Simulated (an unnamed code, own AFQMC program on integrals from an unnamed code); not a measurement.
# AlN (singlet): quantum Monte Carlo beside coupled cluster at distance Al1–N2 = 2.701 Å, 6-31G, part 2 of 3

unnamed code, Gaussian basis, and an in-house AFQMC program on its integrals; all values are calculated; 6-31G, frozen cores. Earlier steps stand in the parts before.

## (12) wB97M-V (unrestricted)

Contents of in.yaml:

```yaml
crystal:
  periodic: [false, false, false]
  atoms:
    - {symbol: Al, position_ang: [0.000000, 0.000000, 0.000000]}
    - {symbol: N, position_ang: [0.000000, 0.000000, 2.701000]}
basis:
  gaussian: {orbitals: 6-31G}
magnetization: {spin_polarized: true, initial_magnetization: 0}
hamiltonian: {xc: {name: wB97M-V}}
output: {orbitals: {seedname: orbitals}}
```

The run is started by

```sh
dft run in.yaml --threads 1 --pin off --events-out ev --progress --plain --max-ram 5632MiB --backend cpu
```

Log, shortened:

```text
Functional definition: wB97M-V
  name "wB97M-V"
  cite "Mardirossian & Head-Gordon, J. Chem. Phys. 144, 214110 (2016) doi:10.1063/1.4952647"
  cite "Becke, J. Chem. Phys. 107, 8554 (1997) doi:10.1063/1.475007"
  cite "Vydrov & Van Voorhis, J. Chem. Phys. 133, 244103 (2010) doi:10.1063/1.3521275"
  # Of w^i u^j: cxij and so on, Table III.
[...]
  gx(w, u) = 1 - cx + cx01*u + cx10*w
[...]
270 factors; integrals over basis functions are off by at most 1.6e-4 eV
108 factors; integrals over basis functions are off by at most 3.0e-6 eV
[...]
mean field -8079.23523205 eV, -296.9064184755 hartree, gradient 2.3e-5 eV, S^2 1.000000; 7 other end points of the search recorded, 0 dependent functions left out
reference -8079.23526622 eV, -296.9064197312 hartree; 10, 10 occupied and 12, 12 virtual orbitals, 270 factors
Total energy: -8079.23526622 eV, -296.9064197312 hartree
```

Run time: 5.5 s. Hardware: 1 thread of AMD EPYC 7R13 (Zen 3), shared host.

From the report: ⟨S²⟩ of the determinant 1.000 (pure singlet: 0.00). The determinant is far from a pure spin state, so its energy mixes those of several spin states (harmless only where they are near-degenerate, as at dissociation).

## (13) B2PLYP (unrestricted)

Edit in.yaml of step 12 so:

```diff
@@ -8,3 +8,3 @@
 magnetization: {spin_polarized: true, initial_magnetization: 0}
-hamiltonian: {xc: {name: wB97M-V}}
-output: {orbitals: {seedname: orbitals}}
+hamiltonian: {xc: {name: B2PLYP}}
+correlation: {electrons: outside_noble_gas}
```

Same command.

Log, shortened:

```text
Functional definition: B2PLYP
  name "B2PLYP"
  cite "Grimme, J. Chem. Phys. 124, 034108 (2006) doi:10.1063/1.2148954"
  cite "Becke, Phys. Rev. A 38, 3098 (1988) doi:10.1103/PhysRevA.38.3098"
  cite "Lee, Yang & Parr, Phys. Rev. B 37, 785 (1988) doi:10.1103/PhysRevB.37.785"
[...]
270 factors; integrals over basis functions are off by at most 1.6e-4 eV
[...]
mean field -8074.16243559 eV, -296.7199966441 hartree, gradient 3.6e-8 eV, S^2 1.000000; 12 other end points of the search recorded, 0 dependent functions left out
6 core orbitals not correlated: weight in the atoms' cores, before any rotation towards them, 1.000 or more for the frozen orbitals, at most 0.000 for the correlated occupied ones
reference -8074.16254614 eV, -296.7200007065 hartree; 4, 4 occupied and 12, 12 virtual orbitals, 270 factors
second order -3.52765697 eV of doubles, -0.00000000 eV of singles
Total energy: -8075.11501352 eV, -296.7550032372 hartree
```

Wall time 3.6 s (1 thread of AMD EPYC 7R13 (Zen 3), shared host).

From the report: ⟨S²⟩ of the determinant 1.000 (pure singlet: 0.00). The determinant is far from a pure spin state, so its energy mixes those of several spin states (harmless only where they are near-degenerate, as at dissociation).

## (14) Phaseless AFQMC, CISD trial on RHF

It reads the integrals that the CCSD(T) run on this determinant wrote.

The run is started by

```sh
afqmc ham --method phaseless --trial cisd --walkers 4000 --populations 20 --least-time 60 --time-step 0.005 --steps-per-block 50 --equilibration-blocks 40 --max-blocks 4000 --target-error 0.00034 --factor-cut 1e-05 --seed 893 --release-times 0.24,0.51,0.99,1.62,2.4 --release-step 0.03 --release-every 3 --taylor-order 6
```

Log:

```text
orbitals 16  electrons 4 4  factors 84 of 270
reference energy -296.10338892 Eh
CCSD correlation -0.13987550 Eh in 28 cycles, weight of the determinant in the CISD state 0.8037
energy of the start -296.243264 Eh
 block  time / (1/Eh)  mean weight  energy / Eh
     1     0.250  0.9999  -296.241911
     2     0.500  0.9998  -296.242191
     3     0.750  0.9998  -296.243050
     4     1.000  1.0001  -296.244158
     5     1.250  0.9999  -296.244838
     6     1.500  0.9999  -296.245779
     7     1.750  0.9999  -296.245961
     8     2.000  1.0002  -296.246516
     9     2.250  0.9998  -296.246553
    10     2.500  1.0000  -296.247760
    11     2.750  0.9998  -296.248525
    13     3.250  0.9999  -296.248534
    15     3.750  0.9999  -296.248526
    17     4.250  1.0000  -296.249066
    19     4.750  1.0001  -296.249693
    21     5.250  0.9998  -296.250199
    23     5.750  1.0002  -296.249596
    25     6.250  1.0001  -296.250753
    27     6.750  0.9996  -296.251276
    29     7.250  1.0002  -296.251781
    31     7.750  1.0002  -296.251720
    33     8.250  0.9998  -296.251913
    35     8.750  1.0000  -296.250928
    37     9.250  1.0001  -296.251200
    39     9.750  1.0000  -296.249598
    41    10.250  1.0001  -296.250386
    43    10.750  1.0003  -296.250677
    45    11.250  1.0002  -296.251003
    47    11.750  1.0000  -296.252615
    49    12.250  1.0002  -296.252950
    51    12.750  1.0001  -296.251639
    53    13.250  1.0001  -296.251332
    55    13.750  0.9998  -296.251239
    57    14.250  1.0000  -296.251175
    59    14.750  1.0001  -296.250623
    61    15.250  1.0003  -296.252686
    63    15.750  1.0004  -296.252446
    65    16.250  0.9996  -296.251633
    67    16.750  0.9991  -296.251485
    69    17.250  1.0004  -296.249902
    71    17.750  1.0000  -296.252725
    73    18.250  1.0004  -296.250838
    75    18.750  1.0000  -296.252403
    77    19.250  1.0001  -296.252368
    79    19.750  1.0002  -296.251134
    81    20.250  1.0001  -296.251334
    83    20.750  1.0001  -296.251453
    85    21.250  0.9995  -296.251615
    87    21.750  1.0001  -296.253003
    89    22.250  0.9996  -296.252429
error from the spread of 20 populations
released: time / (1/Eh)  energy / Eh  error  mean overlap
  0.24  -296.251797  0.000276  1.0009
  0.51  -296.251968  0.000385  1.0056
  0.99  -296.252792  0.000348  1.0026
  1.62  -296.253163  0.000376  1.0086
  2.40  -296.253315  0.000787  1.0092
energy -296.251664 +/- 0.000296 Eh
```

Energy -8061.4184 ± 0.0080 eV. Caveats: constraint bias not in the error; large difference.

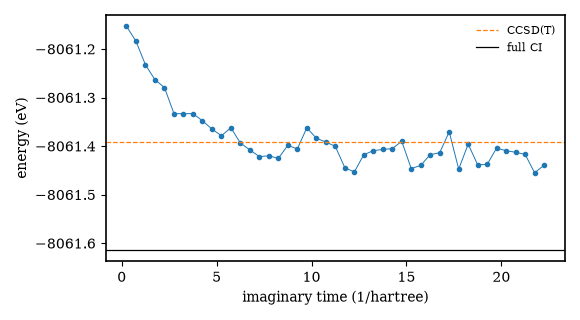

Block energies along the walk.

## (15) Phaseless AFQMC, first-order trial on RHF (settings varied)

It reads the integrals that the CCSD(T) run on this determinant wrote.

The run is started by

```sh
afqmc ham --method phaseless --trial mp1 --walkers 10 --populations 1 --least-time 40 --time-step 0.005 --steps-per-block 25 --equilibration-blocks 24 --max-blocks 480 --target-error 0.00136 --factor-cut 1e-05 --seed 3671 --taylor-order 4
```

Log:

```text
orbitals 16  electrons 4 4  factors 84 of 270
reference energy -296.10338892 Eh
CCSD correlation -0.13987550 Eh in 28 cycles, weight of the determinant in the CISD state 0.8037
energy of the start -296.210185 Eh
 block  time / (1/Eh)  mean weight  energy / Eh
     1     0.125  1.0013  -296.213279
     2     0.250  1.0024  -296.216302
     3     0.375  1.0015  -296.217862
     4     0.500  0.9998  -296.221344
     5     0.625  0.9987  -296.222825
     6     0.750  0.9986  -296.226204
     7     0.875  0.9957  -296.231011
     8     1.000  0.9994  -296.239817
     9     1.125  1.0053  -296.242351
    10     1.250  0.9984  -296.234952
    13     1.625  1.0003  -296.231784
    25     3.125  1.0004  -296.238549
    37     4.625  1.0002  -296.228509
    49     6.125  1.0011  -296.263022
    61     7.625  0.9974  -296.257749
    73     9.125  1.0028  -296.247602
    85    10.625  1.0037  -296.245526
    97    12.125  0.9992  -296.217325
   109    13.625  1.0015  -296.224330
   121    15.125  1.0017  -296.230231
   133    16.625  0.9979  -296.249890
   145    18.125  1.0005  -296.249788
   157    19.625  1.0013  -296.255975
   169    21.125  0.9991  -296.241834
   181    22.625  0.9995  -296.242234
   193    24.125  1.0009  -296.229118
   205    25.625  0.9986  -296.245450
   217    27.125  1.0029  -296.233135
   229    28.625  0.9982  -296.261241
   241    30.125  1.0047  -296.259550
   253    31.625  1.0014  -296.283486
   265    33.125  1.0020  -296.344980
   277    34.625  1.0016  -296.429027
   289    36.125  1.0019  -296.298901
   301    37.625  0.9974  -296.263154
   313    39.125  1.0044  -296.270249
   325    40.625  1.0002  -296.252427
   337    42.125  0.9999  -296.242240
   349    43.625  1.0002  -296.213614
   361    45.125  1.0027  -296.209677
   373    46.625  1.0045  -296.250486
   385    48.125  0.9963  -296.266200
   397    49.625  1.0015  -296.245210
   409    51.125  1.0035  -296.271928
   421    52.625  0.9886  -296.236026
   433    54.125  1.0015  -296.222977
   445    55.625  0.9941  -296.229981
   457    57.125  0.9982  -296.242135
   469    58.625  1.0066  -296.296818
   481    60.125  0.9972  -296.285187
   493    61.625  1.0137  -296.262741
blocks merged  error / Eh  count
     1  0.001850  480
     2  0.002417  240
     4  0.003165  120
     8  0.004055  60
    16  0.005330  30
    32  0.006614  15
energy -296.257170 +/- 0.005330 Eh
```

Energy -8061.5683 ± 0.1450 eV. The run doesn't count as converged. Caveats: constraint bias not in the error; error not settled; error above the target; large difference. The error still grows with block length (0.1103 to 0.1800 eV), so the bar may be too small.

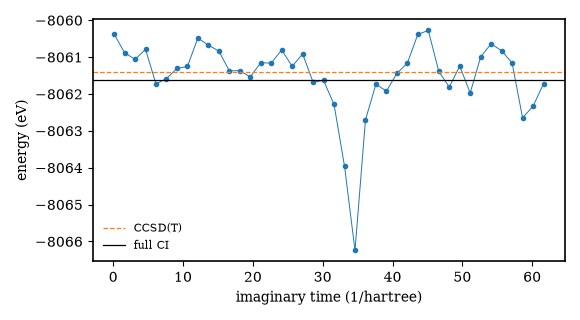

Block energies along the walk.

## (16) Phaseless AFQMC, first-order trial on RHF (settings varied)

It reads the integrals that the CCSD(T) run on this determinant wrote.

The run is started by

```sh
afqmc ham --method phaseless --trial mp1 --walkers 10 --populations 1 --least-time 40 --time-step 0.02 --steps-per-block 25 --equilibration-blocks 20 --max-blocks 40 --target-error 0.00136 --factor-cut 1e-05 --seed 2119 --release-times 0.5,1,2 --release-step 0.1 --release-every 2 --taylor-order 6
```

Log:

```text
orbitals 16  electrons 4 4  factors 84 of 270
reference energy -296.10338892 Eh
CCSD correlation -0.13987550 Eh in 28 cycles, weight of the determinant in the CISD state 0.8037
energy of the start -296.210185 Eh
 block  time / (1/Eh)  mean weight  energy / Eh
     1     0.500  0.9943  -296.215193
     2     1.000  1.0115  -296.219952
     3     1.500  1.0022  -296.232597
     4     2.000  1.0042  -296.225107
     5     2.500  0.9967  -296.224594
     6     3.000  0.9858  -296.239152
     7     3.500  1.0110  -296.233076
     8     4.000  0.9896  -296.247839
     9     4.500  0.9829  -296.232479
    10     5.000  1.0076  -296.234059
    11     5.500  1.0012  -296.228557
    12     6.000  1.0048  -296.228691
    13     6.500  1.0111  -296.236712
    14     7.000  0.9877  -296.228712
    15     7.500  1.0046  -296.230558
    16     8.000  1.0043  -296.227154
    17     8.500  1.0099  -296.237726
    18     9.000  0.9907  -296.235121
    19     9.500  1.0039  -296.231255
    20    10.000  0.9994  -296.224127
    21    10.500  1.0042  -296.231023
    22    11.000  1.0113  -296.243453
    23    11.500  1.0160  -296.228701
    24    12.000  0.9924  -296.237161
    25    12.500  1.0000  -296.258729
    26    13.000  1.0133  -296.249599
    27    13.500  1.0190  -296.231387
    28    14.000  1.0030  -296.247138
    29    14.500  1.0062  -296.240863
    30    15.000  1.0024  -296.247344
    31    15.500  1.0039  -296.251774
    32    16.000  0.9891  -296.247499
    33    16.500  0.9735  -296.255307
    34    17.000  1.0151  -296.234483
    35    17.500  0.9979  -296.210802
    36    18.000  0.9905  -296.223384
    37    18.500  0.9865  -296.197568
    38    19.000  1.0049  -296.257827
    39    19.500  1.0137  -296.253911
    40    20.000  1.0099  -296.246033
    41    20.500  1.0006  -296.238323
    42    21.000  0.9977  -296.238521
    43    21.500  0.9918  -296.268336
    44    22.000  1.0186  -296.253998
    45    22.500  1.0045  -296.226883
    46    23.000  1.0052  -296.235708
    47    23.500  1.0072  -296.273912
    48    24.000  1.0032  -296.292827
    49    24.500  0.9961  -296.262427
    50    25.000  0.9988  -296.257579
    51    25.500  0.9953  -296.235418
    52    26.000  0.9905  -296.239513
    53    26.500  1.0106  -296.234294
    54    27.000  0.9893  -296.274996
    55    27.500  0.9629  -296.183294
    56    28.000  0.9993  -296.235219
    57    28.500  0.9956  -296.244380
    58    29.000  1.0152  -296.255397
    59    29.500  0.9788  -296.197786
    60    30.000  1.0097  -296.206146
blocks merged  error / Eh  count
     1  0.003415  40
     2  0.004161  20
     4  0.003176  10
released: time / (1/Eh)  energy / Eh  error  mean overlap
  0.50  -296.250281  0.006328  0.9903
  1.00  -296.248859  0.012986  0.9467
  2.00  -296.238348  0.008603  1.0827
energy -296.241303 +/- 0.004161 Eh
```

Energy -8061.1365 ± 0.1132 eV. The run doesn't count as converged. Caveats: constraint bias not in the error; error not settled; error above the target; large difference.

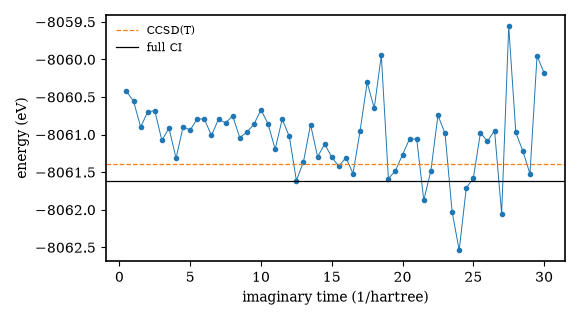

Block energies along the walk.

## (17) UHF

Edit in.yaml of step 13 so:

```diff
@@ -8,3 +8,3 @@
 magnetization: {spin_polarized: true, initial_magnetization: 0}
-hamiltonian: {xc: {name: B2PLYP}}
-correlation: {electrons: outside_noble_gas}
+hamiltonian: {xc: hf}
+output: {orbitals: {seedname: orbitals}}
```

The run is started by

```sh
dft run in.yaml --threads 1 --pin off --events-out ev --progress --plain --max-ram 16896MiB --backend cuda --devices 0, --max-vram 18GiB
```

Log, shortened:

```text
Functional definition: HF
  name "HF"
  cite "Fock, Z. Phys. 61, 126 (1930) doi:10.1007/BF01340294"
  parent pbe
[...]
270 factors; integrals over basis functions are off by at most 1.6e-4 eV
[...]
mean field -8059.28798096 eV, -296.1733705188 hartree, gradient 6.2e-6 eV, S^2 1.481771; 14 other end points of the search recorded, 0 dependent functions left out
reference -8059.28798096 eV, -296.1733705188 hartree; 10, 10 occupied and 12, 12 virtual orbitals, 270 factors
Total energy: -8059.28798096 eV, -296.1733705188 hartree
```

Run time: 4.4 s. Hardware: 1 × NVIDIA H100 80GB HBM3 with 1 thread of AMD EPYC 7R13 (Zen 3), shared host.

From the report: ⟨S²⟩ of the determinant 1.482 (pure singlet: 0.00). The determinant is far from a pure spin state, so its energy mixes those of several spin states (harmless only where they are near-degenerate, as at dissociation).

## (18) CCSD(T) on UHF

Edit in.yaml of step 17 so:

```diff
@@ -8,3 +8,2 @@
 magnetization: {spin_polarized: true, initial_magnetization: 0}
-hamiltonian: {xc: hf}
-output: {orbitals: {seedname: orbitals}}
+correlation: {method: ccsd_t, electrons: outside_noble_gas, hamiltonian_folder: ham}
```

The command is unchanged.

Log, shortened:

```text
Functional definition: HF
  name "HF"
  cite "Fock, Z. Phys. 61, 126 (1930) doi:10.1007/BF01340294"
  parent pbe
[...]
270 factors; integrals over basis functions are off by at most 1.6e-4 eV
[...]
mean field -8059.28798096 eV, -296.1733705188 hartree, gradient 2.6e-6 eV, S^2 1.481771; 37 other end points of the search recorded, 0 dependent functions left out
determinant -8059.28798096 eV, -296.1733705188 hartree, with singles and doubles -8062.61438313 eV, -296.2956135435 hartree
[...]
second order -1.89553750 eV of doubles, -0.00000000 eV of singles
cycle   1  -3.79880705 eV  change    3.8e-6 eV  update   5.3e-6
[...]
cycle   6  -3.79879420 eV  change    9.5e-7 eV  update   4.1e-7
perturbative correction -0.37451915 eV, -0.0137633247 hartree
WARN: the results are in doubt because among natural orbitals full CI differs from the method by +2.093 eV
Total energy: -8063.46129431 eV, -296.3267369557 hartree
In doubt: among natural orbitals full CI differs from the method by +2.093 eV
```

It took 21 s on 1 × NVIDIA H100 80GB HBM3 with 1 thread of AMD EPYC 7R13 (Zen 3), shared host.

From the report: ⟨S²⟩ of the determinant 1.482 (pure singlet: 0.00); correlation -4.1733 eV; T1 0.101; largest double amplitude 0.63. The determinant is far from a pure spin state, so its energy mixes those of several spin states (harmless only where they are near-degenerate, as at dissociation). The program marks this result as in doubt; its last lines say why.

This run also writes the integrals to the folder ham.

(Continued in part 3 of 3.)
